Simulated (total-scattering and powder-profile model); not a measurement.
# Lines and peaks in the powder pattern of SrNi₅As₃

SrNi₅As₃ (space group Cmcm, No. 63); a = 3.734 Å, b = 12.140 Å and c = 11.847 Å (computed by DFT). The scan is simulated, not measured: kinematic lines for Cu Kα₁ radiation, an instrument's peak width, crystallites of 200 nm, a background and counting noise; each point is the mean of four steps.

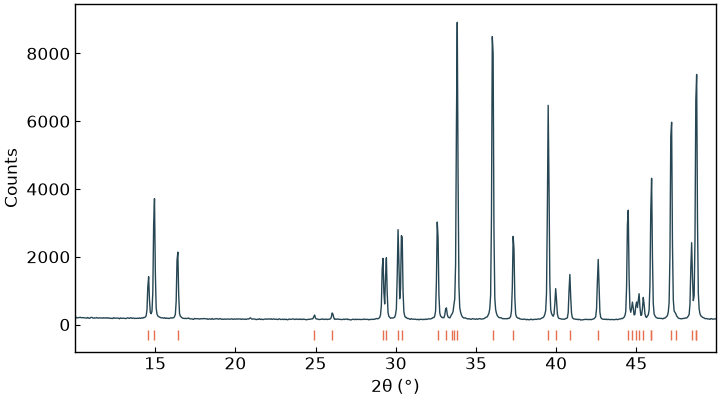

The ticks mark the lines that reach 0.4 % of the strongest. Of the 26 that reach 3 % of the strongest, 25 form maxima of their own and one merges with a neighbour. The highest peak, at 36.04°, is (132) with d = 2.490 Å.
